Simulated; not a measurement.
# CH₃+ (triplet): correlated methods under varied settings

What do other methods and options give for CH₃+ (triplet) at this geometry, and how long do they take?

Computed with an electronic-structure code, Gaussian basis. Level: the settings change from run to run.

15 further runs of the same task are left out: 7 that didn't finish, 8 set aside as unsound or not needed.

## 1. The system

The geometry is a PBE0/def2-TZVP stationary point (not a proven minimum) of the parent state, kept for this charge and spin.

4 atoms, charge 1, spin multiplicity 3.

Atoms are counted from 1 here; the program's logs count them from 0.

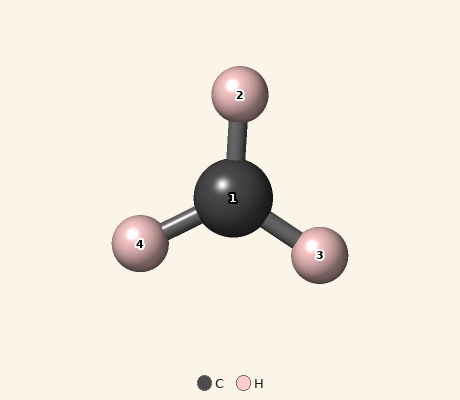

The structure; carbon dark grey, hydrogen pink; atoms are numbered from 1 in the order of the file.

## 2. CCSD(T) on UHF/def2-mTZVP

in.yaml reads:

```yaml
crystal:
  periodic: [false, false, false]
  atoms:
    - {symbol: C, position_ang: [0.000000, 0.000000, 0.000000]}
    - {symbol: H, position_ang: [1.093152, 0.013897, -0.000233]}
    - {symbol: H, position_ang: [-0.558612, 0.939744, -0.002802]}
    - {symbol: H, position_ang: [-0.534540, -0.953642, 0.003036]}
basis:
  gaussian: {orbitals: def2-mTZVP}
total_charge: 1
magnetization: {spin_polarized: true, initial_magnetization: 2}
correlation: {method: ccsd_t, electrons: outside_noble_gas}
accuracy: high
```

Command:

```
$ dft run in.yaml --threads 1 --pin off --events-out ev --progress --plain --max-ram 2393MiB
```

Output (excerpt; [...] marks lines left out):

```text
Functional definition: HF
  name "HF"
  cite "Fock, Z. Phys. 61, 126 (1930) doi:10.1007/BF01340294"
  parent pbe
[...]
537 factors; integrals over basis functions are off by at most 1.0e-8 eV
[...]
mean field -1062.77457455 eV, -39.0562452404 hartree, gradient 1.8e-8 eV, S^2 2.008522; 10 other end points of the search recorded, 0 dependent functions left out
determinant -1062.77457455 eV, -39.0562452404 hartree, with singles and doubles -1065.85539145 eV, -39.1694631731 hartree
determinant -1062.76504064 eV, -39.0558948757 hartree, with singles and doubles -1065.85947318 eV, -39.1696131739 hartree
determinant -1062.77457455 eV, -39.0562452404 hartree, with singles and doubles -1065.87068355 eV, -39.1700251472 hartree
determinant -1062.76504064 eV, -39.0558948757 hartree, with singles and doubles -1065.87326313 eV, -39.1701199451 hartree
1 core orbitals not correlated: weight in the atoms' cores, before any rotation towards them, 1.000 or more for the frozen orbitals, at most 0.000 for the correlated occupied ones
reference -1062.76504064 eV, -39.0558948757 hartree; 4, 2 occupied and 23, 25 virtual orbitals, 537 factors
second order -2.53678826 eV of doubles, -0.00000000 eV of singles
cycle   1  -3.10822273 eV  change   -2.5e-7 eV  update   3.0e-6
[...]
cycle  11  -3.10822448 eV  change   4.3e-11 eV  update  5.7e-10
perturbative correction -0.05285080 eV, -0.0019422312 hartree
Total energy: -1065.92611593 eV, -39.1720622498 hartree
```

Wall time 2.4 s (1 thread of Intel Xeon Platinum 8375C at 2.90GHz, shared host).

From the report: ⟨S²⟩ of the determinant 2.016 (pure triplet: 2.00); correlation -3.1611 eV; T1 0.010; largest double amplitude 0.04.

## 3. CISDTQ/STO-3G

in.yaml reads:

```yaml
crystal:
  periodic: [false, false, false]
  atoms:
    - {symbol: C, position_ang: [0.000000, 0.000000, 0.000000]}
    - {symbol: H, position_ang: [1.093152, 0.013897, -0.000233]}
    - {symbol: H, position_ang: [-0.558612, 0.939744, -0.002802]}
    - {symbol: H, position_ang: [-0.534540, -0.953642, 0.003036]}
basis:
  gaussian: {orbitals: STO-3G}
total_charge: 1
magnetization: {spin_polarized: false, initial_magnetization: 2}
correlation: {active_space: {ras: {orbitals: [2, 2, 3], electrons: 6, max_holes: 4, max_particles: 4}, fixed_orbitals: true}}
scf: {lower_state_search: off}
```

The command is unchanged.

Output:

```text
Functional definition: HF
  name "HF"
  cite "Fock, Z. Phys. 61, 126 (1930) doi:10.1007/BF01340294"
  parent pbe
  exchange = exact_x
  correlation = 0
these checks for a lower state are left out or cut short: stability, starts, cluster_reference, orbital_swaps, neighbouring_geometries, increment
100 factors; integrals over basis functions are off by at most 6.2e-6 eV
mean field evaluation 1: about -1049.6076 eV, gradient 5.9e0 eV
mean field evaluation 2: about -1049.6127 eV, gradient 5.9e0 eV
mean field evaluation 4: about -1049.7461 eV, gradient 1.3e-1 eV
mean field evaluation 8: about -1049.7461 eV, gradient 7.6e-6 eV
mean field -1049.74606487 eV, -38.5774563404 hartree, gradient 7.6e-6 eV, S^2 2.000000; 0 other end points of the search recorded, 0 dependent functions left out
reference -1049.74606487 eV, -38.5774563404 hartree; 5, 3 occupied and 3, 5 virtual orbitals, 100 factors
state -1051.13425764 eV, -38.6284714839 hartree
Total energy: -1051.13425764 eV, -38.6284714839 hartree
Checks for a lower state left out: stability, starts, cluster_reference, orbital_swaps, neighbouring_geometries, increment
```

Wall time 0.09 s (1 thread of Intel Xeon Platinum 8375C at 2.90GHz, shared host).

From the report: 294 determinants.

## 4. BCCD on ROHF/6-31G

Changes to in.yaml since step 3:

```diff
@@ -8,6 +8,5 @@
 basis:
-  gaussian: {orbitals: STO-3G}
+  gaussian: {orbitals: 6-31G}
 total_charge: 1
 magnetization: {spin_polarized: false, initial_magnetization: 2}
-correlation: {active_space: {ras: {orbitals: [2, 2, 3], electrons: 6, max_holes: 4, max_particles: 4}, fixed_orbitals: true}}
-scf: {lower_state_search: off}
+correlation: {method: bccd, electrons: valence}
```

The command is unchanged.

Output (excerpt; [...] marks lines left out):

```text
Functional definition: HF
  name "HF"
  cite "Fock, Z. Phys. 61, 126 (1930) doi:10.1007/BF01340294"
  parent pbe
[...]
223 factors; integrals over basis functions are off by at most 2.9e-4 eV
[...]
mean field -1062.06287882 eV, -39.0300909046 hartree, gradient 4.7e-6 eV, S^2 2.000000; 8 other end points of the search recorded, 0 dependent functions left out
[...]
determinant -1062.06287882 eV, -39.0300909046 hartree, with singles and doubles -1064.17868180 eV, -39.1078452300 hartree
determinant -1062.01531540 eV, -39.0283429810 hartree, with singles and doubles -1064.17904264 eV, -39.1078584906 hartree
determinant -1062.06287882 eV, -39.0300909046 hartree, with singles and doubles -1064.17885422 eV, -39.1078515663 hartree
determinant -1062.01531540 eV, -39.0283429810 hartree, with singles and doubles -1064.17927689 eV, -39.1078670992 hartree
[...]
1 core orbitals not correlated: weight in the atoms' cores, before any rotation towards them, 1.000 or more for the frozen orbitals, at most 0.000 for the correlated occupied ones
reference -1062.01531540 eV, -39.0283429810 hartree; 4, 2 occupied and 10, 12 virtual orbitals, 223 factors
second order -1.59115431 eV of doubles, -0.07002945 eV of singles
cycle   1  -2.16603571 eV  change   -2.1e-3 eV  update   2.5e-3
[...]
cycle   7  -2.16484807 eV  change    2.4e-6 eV  update   1.8e-6
Total energy: -1064.18016347 eV, -39.1078996804 hartree
```

Run time: 0.84 s. Hardware: 1 thread of Intel Xeon Platinum 8375C at 2.90GHz, shared host.

From the report: correlation -2.1648 eV; largest double amplitude 0.05.

## 5. CCSDT(Q)/B/STO-3G

Changes to in.yaml since step 4:

```diff
@@ -8,5 +8,8 @@
 basis:
-  gaussian: {orbitals: 6-31G}
+  gaussian: {orbitals: STO-3G}
 total_charge: 1
 magnetization: {spin_polarized: false, initial_magnetization: 2}
-correlation: {method: bccd, electrons: valence}
+hamiltonian: {xc: {name: PBE0}}
+correlation: {method: ccsdt_q_b, electrons: all}
+scf: {omitted_lower_state_checks: [cluster_reference]}
+output: {forces: true}
```

Launched as before.

Output (excerpt; [...] marks lines left out):

```text
Functional definition: PBE0
  name "PBE0"
  cite "Adamo & Barone, J. Chem. Phys. 110, 6158 (1999) doi:10.1063/1.478522"
  cite "Perdew, Burke & Ernzerhof, Phys. Rev. Lett. 77, 3865 (1996) doi:10.1103/PhysRevLett.77.3865"
  parent pbe
[...]
108 factors; integrals over basis functions are off by at most 1.9e-8 eV
[...]
mean field -1054.84026511 eV, -38.7646647465 hartree, gradient 2.2e-7 eV, S^2 2.000000; 2 other end points of the search recorded, 0 dependent functions left out
reference -1049.72338818 eV, -38.5766229875 hartree; 5, 3 occupied and 3, 5 virtual orbitals, 108 factors
second order -0.85362779 eV of doubles, -0.07141595 eV of singles
cycle   1  -1.22224979 eV  change   -3.0e-1 eV  update   4.5e-2
[...]
cycle  11  -1.42031441 eV  change    1.9e-7 eV  update   1.9e-7
perturbative correction -0.00008341 eV, -0.0000030652 hartree
[...]
Total energy: -1051.14378600 eV, -38.6288216445 hartree
Atom 0 at     0.000000     0.000000     0.000000 Å, force    -7.489750    -0.095218     0.001599 eV/Å
Atom 1 at     1.093152     0.013897    -0.000233 Å, force     6.146519     0.078141    -0.001312 eV/Å
Atom 2 at    -0.558612     0.939744    -0.002802 Å, force     0.629715     3.304209    -0.010305 eV/Å
Atom 3 at    -0.534540    -0.953642     0.003036 Å, force     0.713516    -3.287132     0.010018 eV/Å
Dipole moment:     0.176894     0.002249    -0.000038 e Å
Checks for a lower state left out: cluster_reference
```

Wall time 8 s (1 thread of Intel Xeon Platinum 8375C at 2.90GHz, shared host).

From the report: correlation -1.4204 eV; T1 0.019; largest double amplitude 0.07. The orbitals are Kohn-Sham ones, so correlation energy and T1 don't compare with those on Hartree-Fock orbitals.

## 6. CCSD(T) on UHF/6-31G*

in.yaml reads:

```yaml
crystal:
  periodic: [false, false, false]
  atoms:
    - {symbol: C, position_ang: [0.000000, 0.000000, 0.000000]}
    - {symbol: H, position_ang: [1.093152, 0.013897, -0.000233]}
    - {symbol: H, position_ang: [-0.558612, 0.939744, -0.002802]}
    - {symbol: H, position_ang: [-0.534540, -0.953642, 0.003036]}
basis:
  gaussian: {orbitals: "6-31G*"}
total_charge: 1
magnetization: {spin_polarized: true, initial_magnetization: 2}
correlation: {method: ccsd_t, electrons: all}
accuracy: high
```

Launched as before.

Output (excerpt; [...] marks lines left out):

```text
Functional definition: HF
  name "HF"
  cite "Fock, Z. Phys. 61, 126 (1930) doi:10.1007/BF01340294"
  parent pbe
[...]
420 factors; integrals over basis functions are off by at most 4.8e-9 eV
[...]
mean field -1062.49824055 eV, -39.0460901530 hartree, gradient 2.4e-8 eV, S^2 2.008149; 9 other end points of the search recorded, 0 dependent functions left out
determinant -1062.49824055 eV, -39.0460901530 hartree, with singles and doubles -1065.61812661 eV, -39.1607438509 hartree
determinant -1062.48781390 eV, -39.0457069806 hartree, with singles and doubles -1065.62046249 eV, -39.1608296930 hartree
determinant -1062.49824055 eV, -39.0460901530 hartree, with singles and doubles -1065.61818189 eV, -39.1607458825 hartree
determinant -1062.48781390 eV, -39.0457069806 hartree, with singles and doubles -1065.62058530 eV, -39.1608342061 hartree
reference -1062.48781390 eV, -39.0457069806 hartree; 5, 3 occupied and 16, 18 virtual orbitals, 420 factors
second order -2.56289116 eV of doubles, -0.00000000 eV of singles
cycle   1  -3.13277352 eV  change   -2.1e-6 eV  update   1.0e-6
[...]
cycle  12  -3.13277612 eV  change   1.8e-10 eV  update  9.7e-11
perturbative correction -0.04654784 eV, -0.0017106015 hartree
Total energy: -1065.66713785 eV, -39.1625449810 hartree
```

Wall time 1.2 s (1 thread of Intel Xeon Platinum 8375C at 2.90GHz, shared host).

From the report: ⟨S²⟩ of the determinant 2.015 (pure triplet: 2.00); correlation -3.1793 eV; T1 0.008; largest double amplitude 0.04.

## 7. CCSDT on UHF/cc-pVDZ

Changes to in.yaml since step 6:

```diff
@@ -8,6 +8,6 @@
 basis:
-  gaussian: {orbitals: "6-31G*"}
+  gaussian: {orbitals: cc-pVDZ}
 total_charge: 1
 magnetization: {spin_polarized: true, initial_magnetization: 2}
-correlation: {method: ccsd_t, electrons: all}
-accuracy: high
+correlation: {method: ccsdt, electrons: valence, diis_vectors: 4}
+output: {forces: true}
```

Same command.

Output (excerpt; [...] marks lines left out):

```text
Functional definition: HF
  name "HF"
  cite "Fock, Z. Phys. 61, 126 (1930) doi:10.1007/BF01340294"
  parent pbe
[...]
512 factors; integrals over basis functions are off by at most 2.0e-7 eV
[...]
mean field -1062.74176525 eV, -39.0550395206 hartree, gradient 1.7e-6 eV, S^2 2.009061; 8 other end points of the search recorded, 0 dependent functions left out
determinant -1062.74176525 eV, -39.0550395206 hartree, with singles and doubles -1066.02631047 eV, -39.1757443313 hartree
determinant -1062.72858159 eV, -39.0545550300 hartree, with singles and doubles -1066.03794829 eV, -39.1761720130 hartree
determinant -1062.74176525 eV, -39.0550395206 hartree, with singles and doubles -1066.03519377 eV, -39.1760707865 hartree
determinant -1062.72858159 eV, -39.0545550300 hartree, with singles and doubles -1066.03739189 eV, -39.1761515658 hartree
1 core orbitals not correlated: weight in the atoms' cores, before any rotation towards them, 1.000 or more for the frozen orbitals, at most 0.000 for the correlated occupied ones
reference -1062.72858159 eV, -39.0545550300 hartree; 4, 2 occupied and 24, 26 virtual orbitals, 512 factors
second order -2.68322587 eV of doubles, -0.00000000 eV of singles
cycle   1  -3.13682626 eV  change   -4.5e-1 eV  update   4.6e-2
[...]
cycle  13  -3.38022086 eV  change    1.6e-8 eV  update   2.8e-7
[...]
Total energy: -1066.10880245 eV, -39.1787758554 hartree
Atom 0 at     0.000000     0.000000     0.000000 Å, force     6.879139     0.087455    -0.001468 eV/Å
Atom 1 at     1.093152     0.013897    -0.000233 Å, force     0.256347     0.003259    -0.000055 eV/Å
Atom 2 at    -0.558612     0.939744    -0.002802 Å, force    -3.592714     1.918784    -0.005295 eV/Å
Atom 3 at    -0.534540    -0.953642     0.003036 Å, force    -3.542771    -2.009498     0.006818 eV/Å
Dipole moment:    -0.161906    -0.002058     0.000035 e Å
```

Wall time 9 s (1 thread of Intel Xeon Platinum 8375C at 2.90GHz, shared host).

From the report: ⟨S²⟩ of the determinant 2.016 (pure triplet: 2.00); correlation -3.3802 eV; T1 0.010; largest double amplitude 0.05.

## 8. CCSDT(Q) on UHF/def2-SVPD

Changes to in.yaml since step 7:

```diff
@@ -8,6 +8,6 @@
 basis:
-  gaussian: {orbitals: cc-pVDZ}
+  gaussian: {orbitals: def2-SVPD}
 total_charge: 1
 magnetization: {spin_polarized: true, initial_magnetization: 2}
-correlation: {method: ccsdt, electrons: valence, diis_vectors: 4}
-output: {forces: true}
+correlation: {method: ccsdt_q, electrons: valence}
+scf: {lower_state_search: off}
```

Launched as before.

Output (excerpt; [...] marks lines left out):

```text
Functional definition: HF
  name "HF"
  cite "Fock, Z. Phys. 61, 126 (1930) doi:10.1007/BF01340294"
  parent pbe
[...]
727 factors; integrals over basis functions are off by at most 2.6e-7 eV
[...]
mean field -1061.83950012 eV, -39.0218818888 hartree, gradient 1.5e-6 eV, S^2 2.016225; 0 other end points of the search recorded, 0 dependent functions left out
1 core orbitals not correlated: weight in the atoms' cores, before any rotation towards them, 1.000 or more for the frozen orbitals, at most 0.000 for the correlated occupied ones
reference -1061.83950012 eV, -39.0218818888 hartree; 4, 2 occupied and 39, 41 virtual orbitals, 727 factors
second order -2.80724060 eV of doubles, -0.00000000 eV of singles
cycle   1  -3.25112918 eV  change   -4.4e-1 eV  update   4.6e-2
[...]
cycle  12  -3.50326030 eV  change   -2.1e-8 eV  update   7.4e-7
perturbative correction -0.00221657 eV, -0.0000814575 hartree
Total energy: -1065.34497699 eV, -39.1507057877 hartree
Checks for a lower state left out: stability, starts, cluster_reference, orbital_swaps, neighbouring_geometries, increment
```

Wall time 12 s (1 thread of Intel Xeon Platinum 8375C at 2.90GHz, shared host); peak memory 0.25 GiB.

From the report: ⟨S²⟩ of the determinant 2.016 (pure triplet: 2.00); correlation -3.5055 eV; T1 0.010; largest double amplitude 0.04.

## 9. CCSD(T) on UHF/def2-SVPD

Changes to in.yaml since step 8:

```diff
@@ -11,3 +11,3 @@
 magnetization: {spin_polarized: true, initial_magnetization: 2}
-correlation: {method: ccsdt_q, electrons: valence}
+correlation: {method: ccsd_t, electrons: all}
 scf: {lower_state_search: off}
```

Launched as before.

Output (excerpt; [...] marks lines left out):

```text
Functional definition: HF
  name "HF"
  cite "Fock, Z. Phys. 61, 126 (1930) doi:10.1007/BF01340294"
  parent pbe
[...]
439 factors; integrals over basis functions are off by at most 1.2e-3 eV
[...]
mean field -1061.83949992 eV, -39.0218818815 hartree, gradient 1.4e-6 eV, S^2 2.016225; 0 other end points of the search recorded, 0 dependent functions left out
reference -1061.83949992 eV, -39.0218818815 hartree; 5, 3 occupied and 39, 41 virtual orbitals, 439 factors
second order -2.89438634 eV of doubles, -0.00000000 eV of singles
cycle   1  -3.33480125 eV  change   -4.4e-1 eV  update   4.2e-2
[...]
cycle   9  -3.50279880 eV  change    2.1e-6 eV  update   4.0e-6
perturbative correction -0.07039263 eV, -0.0025868814 hartree
Total energy: -1065.41269135 eV, -39.1531942445 hartree
Checks for a lower state left out: stability, starts, cluster_reference, orbital_swaps, neighbouring_geometries, increment
```

It took 0.93 s on 1 thread of Intel Xeon Platinum 8375C at 2.90GHz, shared host.

From the report: ⟨S²⟩ of the determinant 2.016 (pure triplet: 2.00); correlation -3.5732 eV; T1 0.009; largest double amplitude 0.04.

## 10. MRCISD+Q(6,6)/6-31G

Changes to in.yaml since step 9:

```diff
@@ -8,6 +8,5 @@
 basis:
-  gaussian: {orbitals: def2-SVPD}
+  gaussian: {orbitals: 6-31G}
 total_charge: 1
-magnetization: {spin_polarized: true, initial_magnetization: 2}
-correlation: {method: ccsd_t, electrons: all}
-scf: {lower_state_search: off}
+magnetization: {spin_polarized: false, initial_magnetization: 2}
+correlation: {method: fic_mrcisd_q, electrons: outside_noble_gas, active_space: {window: {electrons: 6, orbitals: 6}}}
```

Launched as before.

Output (excerpt; [...] marks lines left out):

```text
Functional definition: HF
  name "HF"
  cite "Fock, Z. Phys. 61, 126 (1930) doi:10.1007/BF01340294"
  parent pbe
[...]
223 factors; integrals over basis functions are off by at most 2.9e-4 eV
[...]
mean field -1062.06287874 eV, -39.0300909015 hartree, gradient 2.5e-6 eV, S^2 2.000000; 7 other end points of the search recorded, 0 dependent functions left out
reference -1062.06287874 eV, -39.0300909015 hartree; 5, 3 occupied and 10, 12 virtual orbitals, 223 factors
state -1063.13333821 eV, -39.0694295617 hartree
contracted CI cycle   1: correlation 0.00000000 eV, 0.0000000000 hartree, residual 7.81e0 eV
contracted CI cycle   2: correlation -0.99129017 eV, -0.0364292420 hartree, residual 1.66e0 eV
contracted CI cycle   3: correlation -1.03318109 eV, -0.0379687048 hartree, residual 2.98e-1 eV
contracted CI cycle   4: correlation -1.03454719 eV, -0.0380189081 hartree, residual 6.04e-2 eV
contracted CI cycle   5: correlation -1.03460068 eV, -0.0380208738 hartree, residual 1.20e-2 eV
contracted CI cycle   6: correlation -1.03460293 eV, -0.0380209564 hartree, residual 2.27e-3 eV
contracted CI cycle   7: correlation -1.03460301 eV, -0.0380209592 hartree, residual 4.72e-4 eV
state -1063.13333821 eV, -39.0694295617 hartree; corrected -1064.18795982 eV, -39.1081861907 hartree
Total energy: -1064.18795982 eV, -39.1081861907 hartree
```

Wall time 0.87 s (1 thread of Intel Xeon Platinum 8375C at 2.90GHz, shared host).

From the report: 104 determinants; active occupations 1.98, 1.97, 1.00, 1.00, 0.02, 0.02.

## 11. All runs side by side

| level | correlated | functions | energy (eV) | time |
| --- | --- | --- | --- | --- |
| CCSD(T) on UHF/def2-mTZVP | outside noble gas | 28 | -1065.9261 | 2.4 s |
| CISDTQ/STO-3G | outside noble gas | 8 | -1051.1343 | 0.09 s |
| BCCD on ROHF/6-31G | valence | 15 | -1064.1802 | 0.84 s |
| CCSDT(Q)/B/STO-3G (on PBE0 orbitals) | all | 8 | -1051.1438 | 8 s |
| CCSD(T) on UHF/6-31G* | all | 21 | -1065.6671 | 1.2 s |
| CCSDT on UHF/cc-pVDZ | valence | 29 | -1066.1088 | 9 s |
| CCSDT(Q) on UHF/def2-SVPD | valence | 44 | -1065.3450 | 12 s |
| CCSD(T) on UHF/def2-SVPD | all | 44 | -1065.4127 | 0.93 s |
| MRCISD+Q(6,6)/6-31G | outside noble gas | 15 | -1064.1880 | 0.87 s |

## 12. Results

| quantity | value |
| --- | --- |
| runs | 9 |
| quickest | CISDTQ/STO-3G, 0.09 s |
| slowest | CCSDT(Q) on UHF/def2-SVPD, 12 s |

Total energies in different bases, with other cores or another treatment of relativity can't be set against each other. CCSDT(Q) on UHF/def2-SVPD took 134 times as long as CISDTQ/STO-3G; the jobs differ in more than the method.
